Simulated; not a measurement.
**Single-point calculation of CH₃SSe (charge −1)**

System: CH₃SSe, charge −1.
Method: RKS PBE-D4/def2-TZVPPD.

The geometry comes from this level: PBE0-D4/def2-TZVPD.

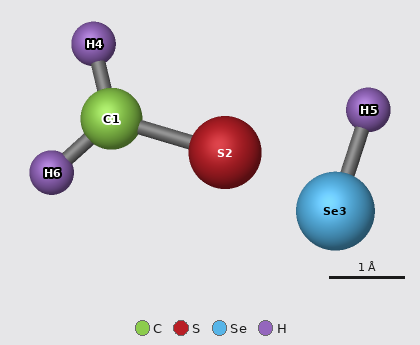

*The structure as given in the input (ball-and-stick view, seen at a tilt; atoms are numbered from 1 in the order of the input).*

Bond lengths as drawn: C–H 1.09 Å, C–S 1.63 Å and H–Se 1.47 Å.

Results in brief

| quantity | value |
| --- | --- |
| outcome | converged |
| total energy | −77256.7172 eV |
| mean-field energy | −77256.5797 eV |
| dispersion energy | −0.1375 eV |
| SCF solution under orbital rotations | stable |
| hardware | 2 threads of Arm Neoverse V1, 23 GiB of memory available, shared host |
| wall time | 2.6 s (CPU time 4.9 s) |
| peak memory | 0.23 GiB |

Input
```yaml
crystal:
  periodic: [false, false, false]
  atoms:
    - {symbol: C, position_ang: [-0.655266, 0.227166, 0.094535]}
    - {symbol: S, position_ang: [-0.156156, -0.998590, 1.041585]}
    - {symbol: Se, position_ang: [1.859304, -2.551286, 0.093216]}
    - {symbol: H, position_ang: [-0.142464, 1.189301, 0.087208]}
    - {symbol: H, position_ang: [2.910061, -1.675643, 0.634057]}
    - {symbol: H, position_ang: [-1.373098, 0.072212, -0.711255]}
basis:
  gaussian: {orbitals: "def2-TZVPPD.json"}
total_charge: -1
hamiltonian: {xc: pbe, dispersion: d4}
```

Command:
```bash
dft run in.yaml --threads 2 --pin off --events-out ev --progress --plain --max-ram 4352MiB
```

Output
```
Functional definition: PBE
  name "PBE"
  cite "Perdew, Burke & Ernzerhof, Phys. Rev. Lett. 77, 3865 (1996) doi:10.1103/PhysRevLett.77.3865"
  parent pbe
  parameter kappa = 0.804
  parameter beta = 0.06672455060314922
  exchange = pbe_x(kappa = kappa, mu = beta*pi^2/3)
  correlation = pbe_c(beta = beta)
1092 factors; their error is unknown
mean field evaluation 1: about -77250.6180 eV, gradient 5.1e1 eV
mean field evaluation 2: about -77222.4466 eV, gradient 1.0e2 eV
mean field evaluation 4: about -77255.5077 eV, gradient 1.7e1 eV
mean field evaluation 8: about -77256.6095 eV, gradient 1.2e-1 eV
mean field evaluation 16: about -77256.5797 eV, gradient 4.7e-4 eV
mean field -77256.57966187 eV, -2839.1269361833 hartree, gradient 2.8e-5 eV, S^2 0.000000; 0 other end points of the search recorded, 0 dependent functions left out
reference -77256.57972238 eV, -2839.1269384070 hartree; 30, 30 occupied and 166, 166 virtual orbitals, 1092 factors
Total energy: -77256.71719431 eV, -2839.1319904071 hartree
```
